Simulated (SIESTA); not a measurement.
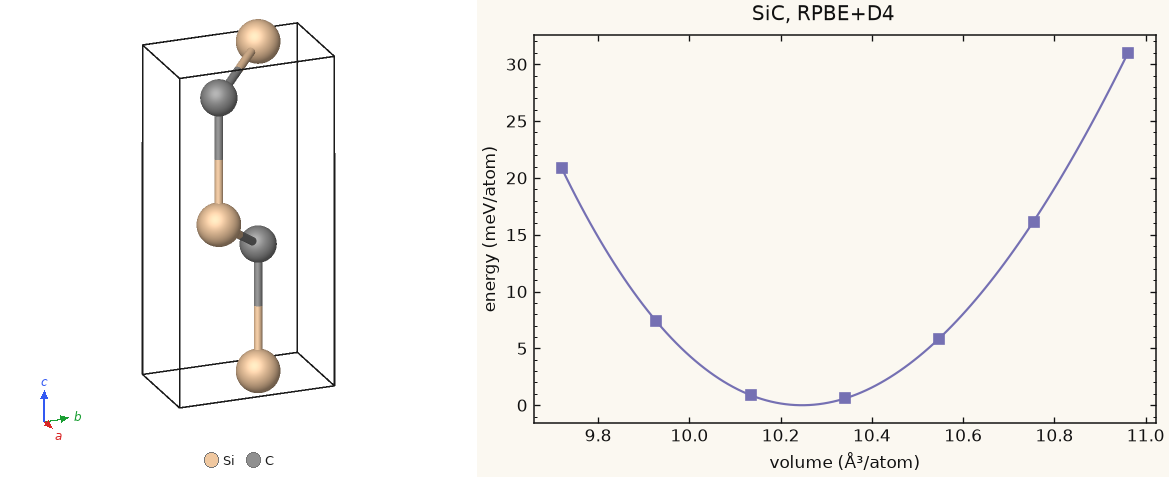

How it was computed, with SIESTA 5.4.2: DFT in numerical atomic orbitals with pseudopotentials, no spin polarisation; energies at scaled volumes of the given cell, shape and fractions fixed, counted from the fit's minimum, third-order Birch-Murnaghan fit. Level: RPBE with D4.

k mesh 10×10×5; occupations Fermi–Dirac; smearing width 0.05 eV; potentials PseudoDojo 0.4 standard NC; program settings basis DZP, mesh cutoff 500 Ry.

Cell as given: a = 3.076 Å, b = 3.076 Å, c = 5.048 Å, α = 90.00°, β = 90.00°, γ = 120.00°; 4 atoms.

Caption: Energy against volume for SiC, space group P6_3mc (No. 186). The conventional cell is drawn beside the plot.

A third-order Birch–Murnaghan fit gives V0 = 10.25 Å³/atom, B0 = 225 GPa and B′ = 4.3. The energy is 20.87 meV/atom at volume 9.72 Å³/atom and 30.99 meV/atom at 10.96 Å³/atom; the lowest computed point is at volume 10.34 Å³/atom (0.61 meV/atom).

Keep in mind: shape and atomic fractions are frozen while scaling, which makes layered, chain and framework solids too stiff.

The RPBE+D4 equation of state behind this (4 atoms in its input) took 8.1 min (wall time) on one thread of Arm Neoverse V2. The host was shared with other jobs.
